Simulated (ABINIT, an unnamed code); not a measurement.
# One crystal, two programs: phonons of AlN

AlN, hexagonal, space group P6₃mc (No. 186). All runs use LDA. The cells differ a little: a = 3.089 Å and c = 4.943 Å (unnamed code) and a = 3.082 Å and c = 4.934 Å (ABINIT).

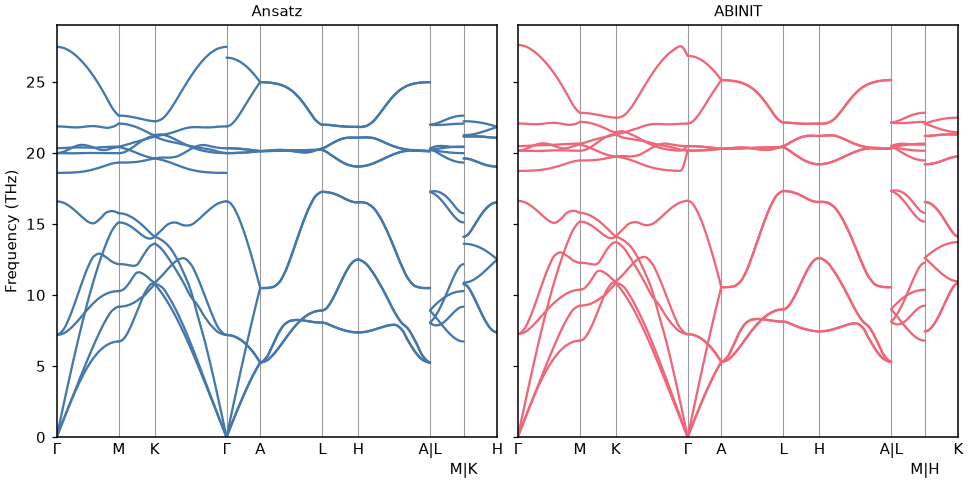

| branch at M | unnamed code (THz) | ABINIT (THz) |
| --- | --- | --- |
| 1 | 6.73 | 6.78 |
| 2 | 9.17 | 9.25 |
| 3 | 10.27 | 10.36 |
| 4 | 12.17 | 12.26 |
| 5 | 15.11 | 15.16 |
| 6 | 15.75 | 15.77 |
| 7 | 19.32 | 19.46 |
| 8 | 19.98 | 20.15 |
| 9 | 20.41 | 20.57 |
| 10 | 20.44 | 20.65 |
| 11 | 22.06 | 22.18 |
| 12 | 22.62 | 22.82 |

At the labelled points that lie on all the meshes, no frequency differs by more than 0.21 THz, or 0.8 % of the highest one. Besides the program, at least the pseudopotentials and the cutoffs differ between the runs.

Unless a measurement is named, the values are calculated.

Measured cost (LDA, AlN, 4 atoms, k-mesh 12×12×6), on shared hosts:

| program | run | cutoff | q-mesh | hardware | wall time |
| --- | --- | --- | --- | --- | --- |
| unnamed code | DFPT phonons | 420 eV | 4×4×2 | 1 × NVIDIA GB200 with 16 threads of Arm Neoverse V2 | 5.6 s |

Each time is that of one step. Some steps read the files of earlier runs, which need not all be listed here.
